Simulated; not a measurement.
# GdIr₂Si₂: which moments are parallel?

GdIr₂Si₂ in the tetragonal space group I4/mmm. Collinear spins, PBE+U. Red arrows stand for moments up, blue ones for moments down; the arrows' direction in space is only a way to draw them. Other atoms are drawn small. Thin lines mark a cell that repeats in the calculation.

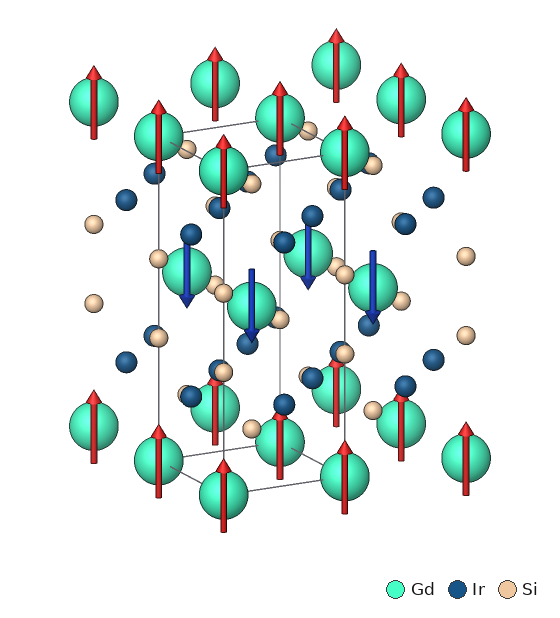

The Gd atoms carry 7.12 μB each, as the program attributes them to the atoms. Counted once each, as many moments point up as down, so the order is antiferromagnetic; the picture shows some atoms more than once. Seen from any one Gd atom, all four Gd at 4.09 Å are parallel; of the 12 Gd at 5.79 Å, 4 are parallel and 8 antiparallel. Whether this order is the lowest in energy takes runs of other orders to tell.

Run time: 19 s on 4 threads of Arm Neoverse V2, shared host (SCF, PBE+U, spin-polarised, GdSi2Ir2, 10 atoms, k-mesh 5×10×10, cutoff 420 eV).
